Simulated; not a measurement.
# How phonons limit the conductivity of LaIrSi₃

LaIrSi₃ (space group I4mm, No. 107), with a = 4.255 Å and c = 9.812 Å. Computed with PBEsol: phonons by linear response on 4 × 4 × 4 wavevectors and couplings interpolated to a 20 × 20 × 20 mesh, at the computed lattice constants.

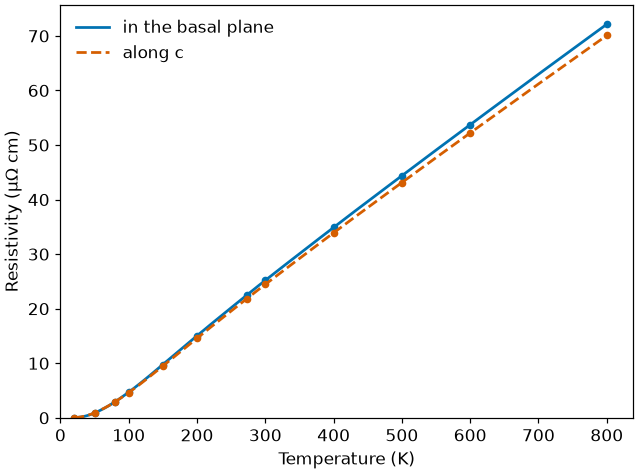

At 300 K scattering by phonons gives 25.2 μΩ cm in the basal plane and 24.4 μΩ cm along c. Above room temperature the resistivity in the basal plane rises as T to the power 1.07, almost in proportion to T. Between 20 and 50 K the resistivity rises as T to the power 4.0: fewer phonons are excited, and those that are scatter electrons through small angles. Between the two finest meshes of electron states the mean over directions at 300 K still changes by 4 %. Impurities, defects and surfaces, which add to the resistivity of a real sample, are left out.

Spin–orbit coupling is left out; with Ir in the crystal it can change these values noticeably.

Run time: 4.3 min on 1 × NVIDIA GB200 with 16 threads of Arm Neoverse V2, shared host (DFPT phonons and electron-phonon coupling, PBEsol, LaSi3Ir, 5 atoms, k-mesh 12×12×12, cutoff 420 eV, q-mesh 4×4×4, dense mesh 20×20×20).
